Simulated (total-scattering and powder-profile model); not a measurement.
# Distances between atoms in ScF₃: the function G(r)

ScF₃, cubic, space group Pm3̄m (No. 221), a = 4.012 Å. G(r) = 4πr(ρ(r) − ρ₀) was simulated for neutrons from the atoms' positions and thermal motion, cut at Q = 25 Å⁻¹ as a measurement would be.

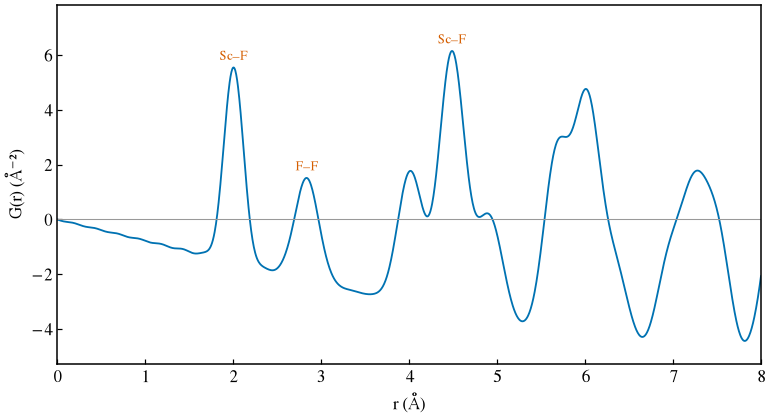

The first peak, at 2.00 Å, comes from Sc–F pairs: in the structure Sc has six F neighbours at 2.01 Å. Next come F–F pairs at 2.84 Å. Below the first distance there are no pairs, so G(r) falls along −4πρ₀r, here with ρ₀ = 0.062 atoms/Å³; the ripples on that line and between the peaks come from the cut at Q = 25 Å⁻¹.
